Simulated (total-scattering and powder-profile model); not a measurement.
# Thermal motion in the pair distribution function of FeNi₃

FeNi₃ in the orthorhombic space group Pmmn; a = 4.033 Å, b = 4.969 Å and c = 4.313 Å (computed by DFT). G(r) was computed for X-rays from the same positions with three strengths of thermal motion, and cut at Q = 22 Å⁻¹.

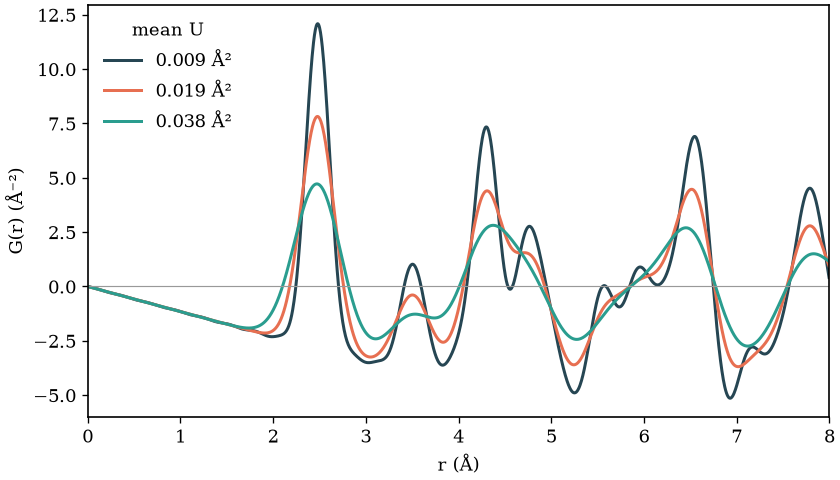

The highest peak shown, at 2.48 Å, sinks from 12.1 to 4.7 Å⁻² as the mean square displacement of the atoms (along one direction) goes from 0.009 to 0.038 Å². A pair's distance spreads by the displacements of both atoms, so its peak has the variance Uᵢ + Uⱼ; the number of pairs, and with it the area, stays. The model lets near neighbours move partly together, which keeps the first peaks sharper than the far ones. The run says nothing on whether this crystal structure is the stable one.
